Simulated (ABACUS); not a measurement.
System: Ta, space group Im-3m (No. 229).

Input of the run:
```
INPUT_PARAMETERS
suffix              Ta
calculation         scf
basis_type          pw
pseudo_dir          ./
latname             bcc
symmetry            1
dft_functional      pbesol
ecutwfc             58
pseudo_rcut         10
nspin               1
nbands              11
ks_solver           dav
smearing_method     fd
smearing_sigma      0.00367493
scf_thr             1e-08
scf_nmax            100
mixing_type         broyden
mixing_beta         0.7
cal_force           1
cal_stress          1
kpar                4
```

Launched with:
```bash
OMP_NUM_THREADS=1 mpirun -np 4 abacus > log
```

Calculation (ABACUS 3.10.1): DFT in plane waves or numerical atomic orbitals with pseudopotentials, no spin polarisation; energies at scaled volumes of the given cell, shape and fractions fixed, counted from the fit's minimum, third-order Birch-Murnaghan fit. Level: PBEsol.

- k mesh: 9×9×9
- occupations: Fermi–Dirac
- smearing width: 0.05 eV
- potentials: PseudoDojo NC SR 0.4.1 PBEsol standard
- wave cutoff: 789.1 eV
- density cutoff: 3157 eV
- program settings: basis pw

Predict the energy and pressure against volume. The volume takes the values 16.93, 17.65, 18.37, 19.09 Å³/atom.

A third-order Birch–Murnaghan fit gives V0 = 17.65 Å³/atom, B0 = 190 GPa and B′ = 3.7. The energy is 18.64 meV/atom at volume 16.93 Å³/atom and 61.62 meV/atom at 19.09 Å³/atom; the lowest computed point is at volume 17.65 Å³/atom (0.00 meV/atom). The pressure falls from 8.70 GPa at volume 16.93 Å³/atom to −12.96 GPa at 19.09 Å³/atom, and changes sign near 17.65 Å³/atom.

| volume (Å³/atom) | energy (meV/atom) | pressure (GPa) |
| --- | --- | --- |
| 16.93 | 18.64 | 8.70 |
| 17.65 | 0.00 | −0.06 |
| 18.37 | 16.36 | −7.04 |
| 19.09 | 61.62 | −12.96 |

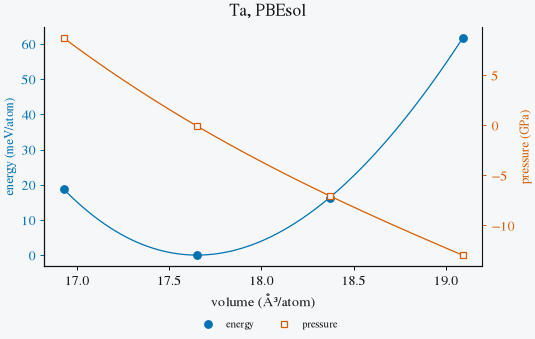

Cost: 5 timed runs behind this (PBEsol equation of state) took 0.84 to 4.8 s of wall time each (median 1.6 s), on 4 MPI ranks of Intel Xeon Platinum 8488C (Sapphire Rapids). The hosts were shared with other jobs.
